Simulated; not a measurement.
# Collinear magnetic orders of Ta2NiO6, part 2 of 3

A self-consistent run ends on one state, which hangs on the start. Several orders of Ta2NiO6 are therefore started and their energies compared.

Plane-wave spin-polarised DFT; first run at PBEsol with U = 6 eV on Ni d; each input names its own settings.

So far, largest site moment (μB): step 2 (order 1, typed as ferro ++) 1.70; step 3 (order 2, typed as antiferro +−) 1.70.

### 4. Run 3 (antiferro q=(0,1/2,0) +−+−)

Level of this step: PBEsol with U = 6 eV on Ni d; plane-wave spin-polarised DFT, collinear, default PAW files, self-consistent single point.

Wavevectors q are in fractions of the reciprocal vectors of the first cell as typed.

The shells start from the occupation matrices of the lowest run so far, in the hope that the orders share one orbital state.

This order needs a doubled cell of 36 atoms.

input.yaml

```yaml
crystal:
  lattice:
    - [4.7219, 0.0, 0.0]
    - [0.0, 9.4438, 0.0]
    - [0.0, 0.0, 9.15]
  atoms:
    - { symbol: Ta, position: [0.0, 0.0, 0.3316] }
    - { symbol: Ta, position: [0.0, 0.5, 0.3316] }
    - { symbol: Ta, position: [0.5, 0.25, 0.8316] }
    - { symbol: Ta, position: [0.5, 0.75, 0.8316] }
    - { symbol: Ta, position: [0.5, 0.25, 0.1684] }
    - { symbol: Ta, position: [0.5, 0.75, 0.1684] }
    - { symbol: Ta, position: [0.0, 0.0, 0.6684] }
    - { symbol: Ta, position: [0.0, 0.5, 0.6684] }
    - { symbol: Ni, position: [0.0, 0.0, 0.0], spin: 2.0 }
    - { symbol: Ni, position: [0.0, 0.5, 0.0], spin: -2.0 }
    - { symbol: Ni, position: [0.5, 0.25, 0.5], spin: 2.0 }
    - { symbol: Ni, position: [0.5, 0.75, 0.5], spin: -2.0 }
    - { symbol: O, position: [0.307, 0.1535, 0.0] }
    - { symbol: O, position: [0.307, 0.6535, 0.0] }
    - { symbol: O, position: [0.193, 0.4035, 0.5] }
    - { symbol: O, position: [0.193, 0.9035, 0.5] }
    - { symbol: O, position: [0.693, 0.3465, 0.0] }
    - { symbol: O, position: [0.693, 0.8465, 0.0] }
    - { symbol: O, position: [0.807, 0.0965, 0.5] }
    - { symbol: O, position: [0.807, 0.5965, 0.5] }
    - { symbol: O, position: [0.297, 0.1485, 0.327] }
    - { symbol: O, position: [0.297, 0.6485, 0.327] }
    - { symbol: O, position: [0.203, 0.3985, 0.827] }
    - { symbol: O, position: [0.203, 0.8985, 0.827] }
    - { symbol: O, position: [0.703, 0.3515, 0.327] }
    - { symbol: O, position: [0.703, 0.8515, 0.327] }
    - { symbol: O, position: [0.797, 0.1015, 0.827] }
    - { symbol: O, position: [0.797, 0.6015, 0.827] }
    - { symbol: O, position: [0.797, 0.1015, 0.173] }
    - { symbol: O, position: [0.797, 0.6015, 0.173] }
    - { symbol: O, position: [0.703, 0.3515, 0.673] }
    - { symbol: O, position: [0.703, 0.8515, 0.673] }
    - { symbol: O, position: [0.203, 0.3985, 0.173] }
    - { symbol: O, position: [0.203, 0.8985, 0.173] }
    - { symbol: O, position: [0.297, 0.1485, 0.673] }
    - { symbol: O, position: [0.297, 0.6485, 0.673] }
magnetization:
  spin_polarized: true
kpoints:
  mp_grid: { grid: [6, 3, 4] }
hamiltonian:
  xc: pbesol
  hubbard:
    occupation_matrices:
      a4_more:
        matrix:
          - [0.9957, 0.0, 0.0, 0.0, 0.0018]
          - [0.0, 0.996, 0.0016, 0.0, 0.0]
          - [0.0, 0.0016, 0.996, 0.0, 0.0]
          - [0.0, 0.0, 0.0, 0.9973, 0.0]
          - [0.0018, 0.0, 0.0, 0.0, 0.9914]
      a4_less:
        matrix:
          - [0.7467, 0.0, 0.0, 0.0, 0.3896]
          - [0.0, 0.5686, 0.4271, 0.0, 0.0]
          - [0.0, 0.4271, 0.5686, 0.0, 0.0]
          - [0.0, 0.0, 0.0, 0.9952, 0.0]
          - [0.3896, 0.0, 0.0, 0.0, 0.3776]
      a5_more:
        matrix:
          - [0.9957, 0.0, 0.0, 0.0, -0.0018]
          - [0.0, 0.996, -0.0016, 0.0, 0.0]
          - [0.0, -0.0016, 0.996, 0.0, 0.0]
          - [0.0, 0.0, 0.0, 0.9973, 0.0]
          - [-0.0018, 0.0, 0.0, 0.0, 0.9914]
      a5_less:
        matrix:
          - [0.7467, 0.0, 0.0, 0.0, -0.3896]
          - [0.0, 0.5686, -0.4271, 0.0, 0.0]
          - [0.0, -0.4271, 0.5686, 0.0, 0.0]
          - [0.0, 0.0, 0.0, 0.9952, 0.0]
          - [-0.3896, 0.0, 0.0, 0.0, 0.3776]
    sites:
      - { site: 8, l: d, u_eff: 6.0, starting_ns: [{ spin: up, occupation_matrix: a4_more }, { spin: down, occupation_matrix: a4_less }] }
      - { site: 9, l: d, u_eff: 6.0, starting_ns: [{ spin: up, occupation_matrix: a4_less }, { spin: down, occupation_matrix: a4_more }] }
      - { site: 10, l: d, u_eff: 6.0, starting_ns: [{ spin: up, occupation_matrix: a5_more }, { spin: down, occupation_matrix: a5_less }] }
      - { site: 11, l: d, u_eff: 6.0, starting_ns: [{ spin: up, occupation_matrix: a5_less }, { spin: down, occupation_matrix: a5_more }] }
scf:
  occupations: { method: fermi_dirac, width: 0.1 }
  lower_state_search: "off"
checkpoint:
  write: ground.run
  compress: false
  write_wavefunctions: false
  write_every: 100000
```

Command:

```
$ dft run input.yaml --threads 32 --pin off --max-ram 143360MiB --backend cuda --events-out ev --progress --plain --runs-dir out
```

Numbers of over 12 decimals in the logs are rounded to 6 here.

Log:

```text
[...]
Crystal: 36 atoms, lattice volume = 408.023 Å³
Basis set: ecut = 420 eV, 7959 PW (Γ)
Bands: 200, of which v1, the nominal top of the filled ones, is band 160 counted from 1 (159 counted from 0)
Symmetry: 4 space group operations
[...]
k-points: 24 of 72 (time reversal used)
[...]
Free energy (F): -115152.661676 eV
[...]
Internal energy: -115152.661675 eV  (E = F + TS)
E sigma→0 (E₀):  -115152.661676 eV
Entropy (-TS):   -0.000001 eV (-0.000 meV/atom)
Fermi energy:    11.113743 eV
[...]
--- Specified on-site occupations, and those of the state reported ---
  electrons in the specified blocks: 32.9324 specified, 32.9379 found
[...]
Occupation matrices written to <dir>
[key lines of the parts left out:]
SCF converged after 15 iterations
Magnetization: 0.0000 μB (160.0000 up, 160.0000 down)
```

Wall time 4.2 s (1 × NVIDIA GB200 with 32 threads of Arm Neoverse V2, shared host); peak memory 1.8 GiB; 29 s of CPU time.

Site moment by element, in μB:

| element | atoms | mean | spread (r.m.s.) | least | largest |
| --- | --- | --- | --- | --- | --- |
| Ta | 8 | 0.00 | 0.00 | 0.00 | 0.00 |
| Ni | 4 | 0.00 | 1.69 | -1.69 | 1.69 |
| O | 24 | 0.00 | 0.02 | -0.03 | 0.03 |

The atoms farthest from the mean of their element:

```
atom       x, y, z (Å)  site moment (μB)
Ni12  2.36, 7.08, 4.58             -1.69
Ni11  2.36, 2.36, 4.58              1.69
Ni10  0.00, 4.72, 0.00             -1.69
 Ni9  0.00, 0.00, 0.00              1.69
 O28  3.76, 5.68, 7.57             -0.03
 O30  3.76, 5.68, 1.58             -0.03
 O22  1.40, 6.12, 2.99             -0.03
 O36  1.40, 6.12, 6.16             -0.03
```

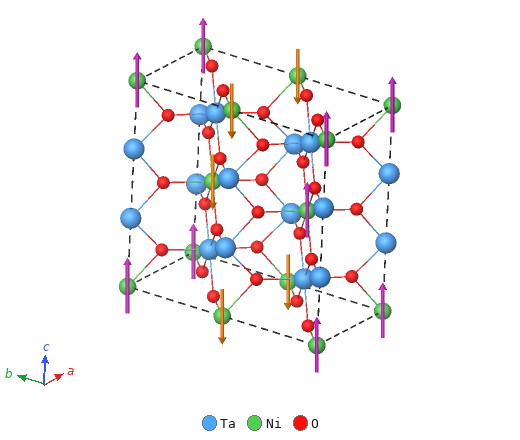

Site moment as arrows, the longest 1.69 μB. Up and down stand for the sign. Arrows give size and sign along the axis of quantisation, drawn up and down the page. The two directions have two colours. Some periodic images of atoms are drawn too.

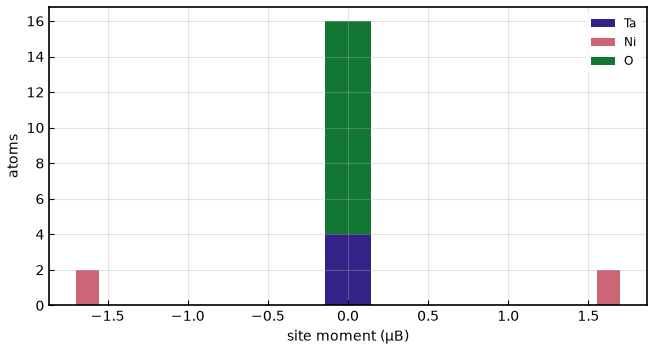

Site moment as a stacked histogram.

The run ends antiferromagnetic, with moments up to 1.69 μB, 0.466 meV an atom below the first run in free energy.

### 5. Run 4 (antiferro q=(1/2,1/2,0) +−+−)

The density is converged from the given moments; the state reached depends on that start.

The shells start from the occupation matrices of the lowest run so far, in the hope that the orders share one orbital state.

This order needs a doubled cell of 36 atoms.

This run holds the same structure in another cell (a 4.722 → 9.444 Å, b 9.444 → 6.678 Å, γ 90.0 → 45.0°).

input.yaml

```yaml
crystal:
  lattice:
    - [9.4438, 0.0, 0.0]
    - [4.7219, 4.7219, 0.0]
    - [0.0, 0.0, 9.15]
  atoms:
    - { symbol: Ta, position: [0.0, 0.0, 0.3316] }
    - { symbol: Ta, position: [0.5, 0.0, 0.3316] }
    - { symbol: Ta, position: [0.0, 0.5, 0.8316] }
    - { symbol: Ta, position: [0.5, 0.5, 0.8316] }
    - { symbol: Ta, position: [0.0, 0.5, 0.1684] }
    - { symbol: Ta, position: [0.5, 0.5, 0.1684] }
    - { symbol: Ta, position: [0.0, 0.0, 0.6684] }
    - { symbol: Ta, position: [0.5, 0.0, 0.6684] }
    - { symbol: Ni, position: [0.0, 0.0, 0.0], spin: 2.0 }
    - { symbol: Ni, position: [0.5, 0.0, 0.0], spin: -2.0 }
    - { symbol: Ni, position: [0.0, 0.5, 0.5], spin: 2.0 }
    - { symbol: Ni, position: [0.5, 0.5, 0.5], spin: -2.0 }
    - { symbol: O, position: [0.0, 0.307, 0.0] }
    - { symbol: O, position: [0.5, 0.307, 0.0] }
    - { symbol: O, position: [0.693, 0.807, 0.5] }
    - { symbol: O, position: [0.193, 0.807, 0.5] }
    - { symbol: O, position: [0.0, 0.693, 0.0] }
    - { symbol: O, position: [0.5, 0.693, 0.0] }
    - { symbol: O, position: [0.307, 0.193, 0.5] }
    - { symbol: O, position: [0.807, 0.193, 0.5] }
    - { symbol: O, position: [0.0, 0.297, 0.327] }
    - { symbol: O, position: [0.5, 0.297, 0.327] }
    - { symbol: O, position: [0.703, 0.797, 0.827] }
    - { symbol: O, position: [0.203, 0.797, 0.827] }
    - { symbol: O, position: [0.0, 0.703, 0.327] }
    - { symbol: O, position: [0.5, 0.703, 0.327] }
    - { symbol: O, position: [0.297, 0.203, 0.827] }
    - { symbol: O, position: [0.797, 0.203, 0.827] }
    - { symbol: O, position: [0.297, 0.203, 0.173] }
    - { symbol: O, position: [0.797, 0.203, 0.173] }
    - { symbol: O, position: [0.0, 0.703, 0.673] }
    - { symbol: O, position: [0.5, 0.703, 0.673] }
    - { symbol: O, position: [0.703, 0.797, 0.173] }
    - { symbol: O, position: [0.203, 0.797, 0.173] }
    - { symbol: O, position: [0.0, 0.297, 0.673] }
    - { symbol: O, position: [0.5, 0.297, 0.673] }
magnetization:
  spin_polarized: true
kpoints:
  mp_grid: { grid: [3, 6, 4] }
hamiltonian:
  xc: pbesol
  hubbard:
    occupation_matrices:
      a4_more:
        matrix:
          - [0.9956, 0.0, 0.0, 0.0, 0.002]
          - [0.0, 0.996, 0.0016, 0.0, 0.0]
          - [0.0, 0.0016, 0.996, 0.0, 0.0]
          - [0.0, 0.0, 0.0, 0.9973, 0.0]
          - [0.002, 0.0, 0.0, 0.0, 0.9912]
      a4_less:
        matrix:
          - [0.7472, 0.0, 0.0, 0.0, 0.3888]
          - [0.0, 0.5685, 0.4272, 0.0, 0.0]
          - [0.0, 0.4272, 0.5685, 0.0, 0.0]
          - [0.0, 0.0, 0.0, 0.9952, 0.0]
          - [0.3888, 0.0, 0.0, 0.0, 0.3791]
      a5_more:
        matrix:
          - [0.9956, 0.0, 0.0, 0.0, -0.002]
          - [0.0, 0.996, -0.0016, 0.0, 0.0]
          - [0.0, -0.0016, 0.996, 0.0, 0.0]
          - [0.0, 0.0, 0.0, 0.9973, 0.0]
          - [-0.002, 0.0, 0.0, 0.0, 0.9912]
      a5_less:
        matrix:
          - [0.7472, 0.0, 0.0, 0.0, -0.3888]
          - [0.0, 0.5685, -0.4272, 0.0, 0.0]
          - [0.0, -0.4272, 0.5685, 0.0, 0.0]
          - [0.0, 0.0, 0.0, 0.9952, 0.0]
          - [-0.3888, 0.0, 0.0, 0.0, 0.3791]
    sites:
      - { site: 8, l: d, u_eff: 6.0, starting_ns: [{ spin: up, occupation_matrix: a4_more }, { spin: down, occupation_matrix: a4_less }] }
      - { site: 9, l: d, u_eff: 6.0, starting_ns: [{ spin: up, occupation_matrix: a4_less }, { spin: down, occupation_matrix: a4_more }] }
      - { site: 10, l: d, u_eff: 6.0, starting_ns: [{ spin: up, occupation_matrix: a5_more }, { spin: down, occupation_matrix: a5_less }] }
      - { site: 11, l: d, u_eff: 6.0, starting_ns: [{ spin: up, occupation_matrix: a5_less }, { spin: down, occupation_matrix: a5_more }] }
scf:
  occupations: { method: fermi_dirac, width: 0.1 }
  lower_state_search: "off"
checkpoint:
  write: ground.run
  compress: false
  write_wavefunctions: false
  write_every: 100000
```

Log:

```text
[...]
Crystal: 36 atoms, lattice volume = 408.023 Å³
Basis set: ecut = 420 eV, 7935 PW (Γ)
Bands: 200, of which v1, the nominal top of the filled ones, is band 160 counted from 1 (159 counted from 0)
Symmetry: 8 space group operations
[...]
k-points: 24 of 72
[...]
Starting moments: Σ|m| = 8 μB on 4 of 36 sites
[...]
Free energy (F): -115152.644436 eV
[...]
Internal energy: -115152.644434 eV  (E = F + TS)
E sigma→0 (E₀):  -115152.644435 eV
Entropy (-TS):   -0.000001 eV (-0.000 meV/atom)
Fermi energy:    11.096200 eV
[...]
--- Specified on-site occupations, and those of the state reported ---
  electrons in the specified blocks: 32.9384 specified, 32.9330 found
[...]
Occupation matrices written to <dir>
[key lines of the parts left out:]
SCF converged after 14 iterations
Magnetization: -0.0000 μB (160.0000 up, 160.0000 down)
```

Wall time 3.3 s (1 × NVIDIA GB200 with 32 threads); peak memory 1.9 GiB; 25 s of CPU time.

The run ends antiferromagnetic, with moments up to 1.70 μB.

### 6. Start 5: antiferro q=(0,0,1/2) +−+−

A self-consistent run from these starting moments shows which magnetic state they lead to.

The shells start from the occupation matrices of the lowest run so far, in the hope that the orders share one orbital state.

This order needs a doubled cell of 36 atoms.

This run holds the same structure in another cell (a 9.444 → 4.722 Å, b 6.678 → 4.722 Å, c 9.150 → 18.300 Å, γ 45.0 → 90.0°).

input.yaml, the sections that differ from step 5:

```yaml
crystal:
  lattice:
    - [4.7219, 0.0, 0.0]
    - [0.0, 4.7219, 0.0]
    - [0.0, 0.0, 18.3]
  atoms:
    - { symbol: Ta, position: [0.0, 0.0, 0.1658] }
    - { symbol: Ta, position: [0.0, 0.0, 0.6658] }
    - { symbol: Ta, position: [0.5, 0.5, 0.4158] }
    - { symbol: Ta, position: [0.5, 0.5, 0.9158] }
    - { symbol: Ta, position: [0.5, 0.5, 0.0842] }
    - { symbol: Ta, position: [0.5, 0.5, 0.5842] }
    - { symbol: Ta, position: [0.0, 0.0, 0.3342] }
    - { symbol: Ta, position: [0.0, 0.0, 0.8342] }
    - { symbol: Ni, position: [0.0, 0.0, 0.0], spin: 2.0 }
    - { symbol: Ni, position: [0.0, 0.0, 0.5], spin: -2.0 }
    - { symbol: Ni, position: [0.5, 0.5, 0.25], spin: 2.0 }
    - { symbol: Ni, position: [0.5, 0.5, 0.75], spin: -2.0 }
    - { symbol: O, position: [0.307, 0.307, 0.0] }
    - { symbol: O, position: [0.307, 0.307, 0.5] }
    - { symbol: O, position: [0.193, 0.807, 0.25] }
    - { symbol: O, position: [0.193, 0.807, 0.75] }
    - { symbol: O, position: [0.693, 0.693, 0.0] }
    - { symbol: O, position: [0.693, 0.693, 0.5] }
    - { symbol: O, position: [0.807, 0.193, 0.25] }
    - { symbol: O, position: [0.807, 0.193, 0.75] }
    - { symbol: O, position: [0.297, 0.297, 0.1635] }
    - { symbol: O, position: [0.297, 0.297, 0.6635] }
    - { symbol: O, position: [0.203, 0.797, 0.4135] }
    - { symbol: O, position: [0.203, 0.797, 0.9135] }
    - { symbol: O, position: [0.703, 0.703, 0.1635] }
    - { symbol: O, position: [0.703, 0.703, 0.6635] }
    - { symbol: O, position: [0.797, 0.203, 0.4135] }
    - { symbol: O, position: [0.797, 0.203, 0.9135] }
    - { symbol: O, position: [0.797, 0.203, 0.0865] }
    - { symbol: O, position: [0.797, 0.203, 0.5865] }
    - { symbol: O, position: [0.703, 0.703, 0.3365] }
    - { symbol: O, position: [0.703, 0.703, 0.8365] }
    - { symbol: O, position: [0.203, 0.797, 0.0865] }
    - { symbol: O, position: [0.203, 0.797, 0.5865] }
    - { symbol: O, position: [0.297, 0.297, 0.3365] }
    - { symbol: O, position: [0.297, 0.297, 0.8365] }
kpoints:
  mp_grid: { grid: [6, 6, 2] }
# magnetization, hamiltonian, scf, checkpoint: as in step 5
```

Log:

```text
[...]
Crystal: 36 atoms, lattice volume = 408.023 Å³
Basis set: ecut = 420 eV, 7981 PW (Γ)
Bands: 200, of which v1, the nominal top of the filled ones, is band 160 counted from 1 (159 counted from 0)
Symmetry: 8 space group operations
[...]
k-points: 20 of 72
[...]
Starting moments: Σ|m| = 8 μB on 4 of 36 sites
[...]
Free energy (F): -115152.645448 eV
[...]
Internal energy: -115152.645447 eV  (E = F + TS)
E sigma→0 (E₀):  -115152.645448 eV
Entropy (-TS):   -0.000001 eV (-0.000 meV/atom)
Fermi energy:    11.097146 eV
[...]
--- Specified on-site occupations, and those of the state reported ---
  electrons in the specified blocks: 32.9384 specified, 32.9331 found
[...]
Occupation matrices written to <dir>
[key lines of the parts left out:]
SCF converged after 14 iterations
Magnetization: 0.0000 μB (160.0000 up, 160.0000 down)
```

Elapsed: 4 s, on 1 × NVIDIA GB200 with 32 threads; peak memory 1.7 GiB; 21 s of CPU time.

The run ends antiferromagnetic, with moments up to 1.70 μB.

### 7. Order 6, typed as antiferro +−

The same order again, its shells started from the orbital state of the lowest run.

input.yaml

```yaml
crystal:
  lattice:
    - [4.7219, 0.0, 0.0]
    - [0.0, 4.7219, 0.0]
    - [0.0, 0.0, 9.15]
  atoms:
    - { symbol: Ta, position: [0.0, 0.0, 0.3316] }
    - { symbol: Ta, position: [0.5, 0.5, 0.8316] }
    - { symbol: Ta, position: [0.5, 0.5, 0.1684] }
    - { symbol: Ta, position: [0.0, 0.0, 0.6684] }
    - { symbol: Ni, position: [0.0, 0.0, 0.0], spin: 2.0 }
    - { symbol: Ni, position: [0.5, 0.5, 0.5], spin: -2.0 }
    - { symbol: O, position: [0.307, 0.307, 0.0] }
    - { symbol: O, position: [0.193, 0.807, 0.5] }
    - { symbol: O, position: [0.693, 0.693, 0.0] }
    - { symbol: O, position: [0.807, 0.193, 0.5] }
    - { symbol: O, position: [0.297, 0.297, 0.327] }
    - { symbol: O, position: [0.203, 0.797, 0.827] }
    - { symbol: O, position: [0.703, 0.703, 0.327] }
    - { symbol: O, position: [0.797, 0.203, 0.827] }
    - { symbol: O, position: [0.797, 0.203, 0.173] }
    - { symbol: O, position: [0.703, 0.703, 0.673] }
    - { symbol: O, position: [0.203, 0.797, 0.173] }
    - { symbol: O, position: [0.297, 0.297, 0.673] }
magnetization:
  spin_polarized: true
kpoints:
  mp_grid: { grid: [6, 6, 4] }
hamiltonian:
  xc: pbesol
  hubbard:
    occupation_matrices:
      a4_more:
        matrix:
          - [0.9956, 0.0, 0.0, 0.0, 0.002]
          - [0.0, 0.996, 0.0016, 0.0, 0.0]
          - [0.0, 0.0016, 0.996, 0.0, 0.0]
          - [0.0, 0.0, 0.0, 0.9973, 0.0]
          - [0.002, 0.0, 0.0, 0.0, 0.9912]
      a4_less:
        matrix:
          - [0.7472, 0.0, 0.0, 0.0, 0.3888]
          - [0.0, 0.5685, 0.4272, 0.0, 0.0]
          - [0.0, 0.4272, 0.5685, 0.0, 0.0]
          - [0.0, 0.0, 0.0, 0.9952, 0.0]
          - [0.3888, 0.0, 0.0, 0.0, 0.3791]
      a5_more:
        matrix:
          - [0.9956, 0.0, 0.0, 0.0, -0.002]
          - [0.0, 0.996, -0.0016, 0.0, 0.0]
          - [0.0, -0.0016, 0.996, 0.0, 0.0]
          - [0.0, 0.0, 0.0, 0.9973, 0.0]
          - [-0.002, 0.0, 0.0, 0.0, 0.9912]
      a5_less:
        matrix:
          - [0.7472, 0.0, 0.0, 0.0, -0.3888]
          - [0.0, 0.5685, -0.4272, 0.0, 0.0]
          - [0.0, -0.4272, 0.5685, 0.0, 0.0]
          - [0.0, 0.0, 0.0, 0.9952, 0.0]
          - [-0.3888, 0.0, 0.0, 0.0, 0.3791]
    sites:
      - { site: 4, l: d, u_eff: 6.0, starting_ns: [{ spin: up, occupation_matrix: a4_more }, { spin: down, occupation_matrix: a4_less }] }
      - { site: 5, l: d, u_eff: 6.0, starting_ns: [{ spin: up, occupation_matrix: a5_less }, { spin: down, occupation_matrix: a5_more }] }
scf:
  occupations: { method: fermi_dirac, width: 0.1 }
  lower_state_search: "off"
checkpoint:
  write: ground.run
  compress: false
  write_wavefunctions: false
  write_every: 100000
```

Log:

```text
[...]
GPU FFT provider: cuFFT
GPU libraries: cuBLAS 13.8.1, cuFFT 12.4.0, cuSOLVER 12.3.2
[...]
Crystal: 18 atoms, lattice volume = 204.012 Å³
Basis set: ecut = 420 eV, 3983 PW (Γ)
Bands: 100, of which v1, the nominal top of the filled ones, is band 80 counted from 1 (79 counted from 0)
Symmetry: 8 space group operations
[...]
k-points: 39 of 144
[...]
Free energy (F): -57576.322906 eV
[...]
Internal energy: -57576.322906 eV  (E = F + TS)
E sigma→0 (E₀):  -57576.322906 eV
Entropy (-TS):   -0.000001 eV (-0.000 meV/atom)
Fermi energy:    11.095099 eV
[...]
--- Specified on-site occupations, and those of the state reported ---
  electrons in the specified blocks: 16.4692 specified, 16.4666 found
[...]
Occupation matrices written to <dir>
[key lines of the parts left out:]
SCF converged after 14 iterations
Magnetization: 0.0000 μB (80.0000 up, 80.0000 down)
```

Wall time 2.5 s (1 × NVIDIA GB200 with 32 threads); peak memory 1.2 GiB.

The run ends antiferromagnetic, with moments up to 1.70 μB.

It ends on the same state as the earlier run of this order.

(Continued in part 3 of 3.)

[Logs and program files are shortened in this print: banners, set-up blocks, solver, clock and traceback lines can be left out without a mark of their own.]

[Logs are printed without paths, hosts, clocks, repeated set-up lines and the standing remarks that a program may print on its own settings, such as how far it seeks lower states.]

[Hosts, paths, dates, database ids (printed as entryN), source tags and the programs' standing remarks are cut or masked in the printed files.]

[Where a cell is said to come from a database of computed structures, the database is the Materials Project.]
